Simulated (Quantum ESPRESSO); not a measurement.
# AlAs (F-43m): a worked LO-TO splitting

Wanted: the LO mode of AlAs (F-43m) from the TO mode and the field response.

Calculated with Quantum ESPRESSO 7.5; DFT LDA, scalar-relativistic, plane waves, PseudoDojo norm-conserving pseudopotentials.

### 1. The relaxed structure

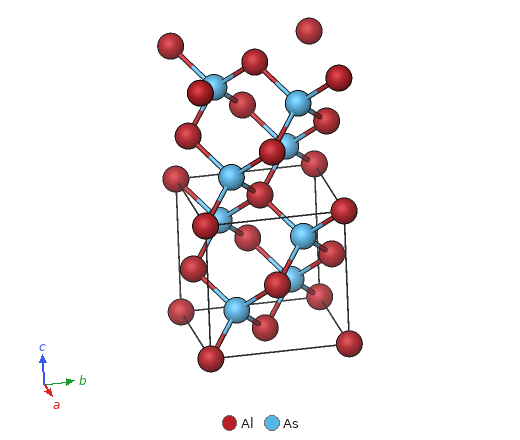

The cell as given, slightly off an axis (aluminium red, arsenic blue). 1×1×2 cells are drawn. This picture shows the conventional cell, with its axes. Bonds to atoms that aren't drawn are left out. Some periodic images of atoms are drawn too.

This is the cell after its relaxation at this level of theory, not the database cell from which that began.

### 2. What the response run gave

A linear-response run on the relaxed cell, with the response to an electric field; only its zone-centre results are used. Cutoff 80 Ry, k mesh 12×12×12.

The program printed:

```text
[banners, grids, parts of the stress and lines that vanish by symmetry left out]
Program PHONON v.7.5
     Reading xml data from directory:

[...]
Exchange-correlation= PW
                           (   1   4   0   0   0   0   0)
[...]
kinetic-energy cut-off    =      80.0000  Ry
     charge density cut-off    =     320.0000  Ry
     convergence threshold     =      1.0E-18
[...]
Exchange-correlation= PW
                           (   1   4   0   0   0   0   0)
[...]
q = (   0.0000000   0.0000000   0.0000000 )
     25 Sym.Ops. (with q -> -q+G )
     G cutoff =  915.5781  (  29003 G-vectors)     FFT grid: ( 45, 45, 45)
     number of k points=    72
[...]
Mode symmetry, T_d (-43m)  point group:
[...]
Dielectric constant
[...]
End of electric fields calculation
          Dielectric constant in cartesian axis
          (       9.454206415       0.000000000      -0.000000000 )
          (       0.000000000       9.454206415      -0.000000000 )
          (       0.000000000      -0.000000000       9.454206415 )
          Effective charges (d Force / dE) in cartesian axis without acoustic sum rule applied (asr)
           atom    1  Al    Mean Z*:        2.13013
      Ex  (        2.13013       -0.00000        0.00000 )
      Ey  (       -0.00000        2.13013        0.00000 )
      Ez  (       -0.00000        0.00000        2.13013 )
           atom    2  As    Mean Z*:       -2.13690
      Ex  (       -2.13690        0.00000        0.00000 )
      Ey  (        0.00000       -2.13690        0.00000 )
      Ez  (        0.00000        0.00000       -2.13690 )
          Effective charges Sum: Mean:       -0.00678
[...]
Effective charges (d Force / dE) in cartesian axis with asr applied:
           atom    1  Al    Mean Z*:        2.13352
[...]
atom    2  As    Mean Z*:       -2.13352
[...]
Representation #   1 modes #   1   2   3
[...]
End of self-consistent calculation
     Convergence has been achieved
     Representation #   2 modes #   4   5   6
[...]
End of self-consistent calculation
     Convergence has been achieved
[...]
Dielectric constant in cartesian axis
          (       9.454206415       0.000000000      -0.000000000 )
          (       0.000000000       9.454206415      -0.000000000 )
          (       0.000000000      -0.000000000       9.454206415 )
          Effective charges (d Force / dE) in cartesian axis without acoustic sum rule applied (asr)
           atom    1  Al    Mean Z*:        2.13013
      Ex  (        2.13013       -0.00000        0.00000 )
      Ey  (       -0.00000        2.13013        0.00000 )
      Ez  (       -0.00000        0.00000        2.13013 )
           atom    2  As    Mean Z*:       -2.13690
      Ex  (       -2.13690        0.00000        0.00000 )
      Ey  (        0.00000       -2.13690        0.00000 )
      Ez  (        0.00000        0.00000       -2.13690 )
          Effective charges Sum: Mean:       -0.00678
[...]
Effective charges (d Force / dE) in cartesian axis with asr applied:
           atom    1  Al    Mean Z*:        2.13352
[...]
atom    2  As    Mean Z*:       -2.13352
[...]
q = (    0.000000000   0.000000000   0.000000000 )
[...]
freq (    1) =       0.122172 [THz] =       4.075206 [cm-1]
     freq (    2) =       0.122172 [THz] =       4.075206 [cm-1]
     freq (    3) =       0.122172 [THz] =       4.075206 [cm-1]
     freq (    4) =      10.759874 [THz] =     358.910768 [cm-1]
     freq (    5) =      10.759874 [THz] =     358.910768 [cm-1]
     freq (    6) =      10.759874 [THz] =     358.910768 [cm-1]
[...]
Mode symmetry, T_d (-43m)  point group:
     freq (   1-   3) =          4.1  [cm-1]   --> T_2  G_15 P_4   I+R
     freq (   4-   6) =        358.9  [cm-1]   --> T_2  G_15 P_4   I+R

   JOB DONE.
```

```
                       quantity   value
             cell volume Ω (Å³)  44.473
                 mass of Al (u)  26.982
                 mass of As (u)  74.922
     Born charge of Al, raw (e)   2.130
     Born charge of As, raw (e)  -2.137
                             ε∞   9.454
ω(TO) after the sum rule (cm⁻¹)   358.9
```

### 3. The calculation

The charges must sum to zero over the cell; taking off their mean, -0.003 e, leaves Z* = 2.133 e on Al. In the polar mode Al moves against As, so the reduced mass is μ = 26.98 × 74.92 / 101.90 = 19.837 u.

A longitudinal wave builds up a field that adds to the restoring force: ω(LO)² = ω(TO)² + 4π Z*² / (μ Ω ε∞), in Hartree atomic units. With μ = 36161 electron masses and Ω = 300.12 bohr³ the second term is 5.5748e-07 Ha², or 26853 cm⁻² (1 Ha = 219474.6 cm⁻¹).

So ω(LO) = √(128809 + 26853) = 394.5 cm⁻¹, and by the Lyddane-Sachs-Teller relation ε₀ = ε∞ (ω(LO)/ω(TO))² = 11.43.

### 4. Check against the program

The analysis program adds the same non-analytic term to the full matrix, here for q along (1 0 0).

The program printed:

```text
[banner, memory and clock lines left out]
Program DYNMAT v.7.5

     Reading Dynamical Matrix from file g.dyn
     ...Force constants read
     ...epsilon and Z* read

     Polarizability (A^3 units)
     multiply by 0.261913 for Clausius-Mossotti correction
        29.920177    0.000000    0.000000
         0.000000   29.920177   -0.000000
        -0.000000   -0.000000   29.920177

     IR activities are in (D/A)^2/amu units

# mode   [cm-1]    [THz]      IR
    1     -0.00   -0.0000    0.0000
    2      0.00    0.0000    0.0000
    3      0.00    0.0000    0.0000
    4    358.90   10.7595    5.2939
    5    358.90   10.7595    5.2939
    6    394.54   11.8280    5.2939
```

ε₀ comes from the program's run without a direction of q.

| quantity | by hand | program |
| --- | --- | --- |
| ω(LO) (cm⁻¹) | 394.5 | 394.5 |
| ε₀ | 11.43 | 11.43 |

### 5. Summary of results

| Property | Result |
| --- | --- |
| TO mode | 358.9 cm⁻¹ |
| LO mode | 394.5 cm⁻¹ |
| static dielectric constant | 11.43 |

In words: The LO mode of AlAs (F-43m) lies at 395 cm⁻¹, 36 cm⁻¹ above the TO mode; the formula meets the program within 0.1 cm⁻¹, as it must for a cubic crystal with one polar mode. ω(LO)² − ω(TO)² goes with Z*²/ε∞: an error of 5 % in ε∞ would move the LO mode by 1.6 cm⁻¹, and semilocal functionals tend to overestimate ε∞. These are harmonic values at zero temperature, at the volume of this functional, for the structure held cubic; stability elsewhere in the zone is no part of this calculation.

Wall times in the study that this comes from, which may hold more runs than are used here (LDA, AlAs, 2 atoms, k-mesh 12×12×12, cutoff 80 Ry), on shared hosts:

| program | run | hardware | runs | wall time |
| --- | --- | --- | --- | --- |
| Quantum ESPRESSO's pw.x | SCF | 4 MPI ranks of Arm Neoverse V1 | 1 | 18 s |
| Quantum ESPRESSO's ph.x | phonons by linear response | 4 MPI ranks of Arm Neoverse V1 | 1 | 6.7 min |
| Quantum ESPRESSO's dynmat.x | zone-centre modes, IR and Raman | 1 thread of Arm Neoverse V1 | 2 | 0.46 to 0.48 s each |

Each time is that of one step. Some steps read the files of earlier runs, which need not all be listed here.

[Host names and launcher messages were left out of these logs when they were recorded.]

[Logs are printed without paths, hosts, clocks, repeated set-up lines and the standing remarks that a program may print on its own settings, such as how far it seeks lower states.]

[Hosts, paths, dates, database ids (printed as entryN), source tags and the programs' standing remarks are cut or masked in the printed files.]
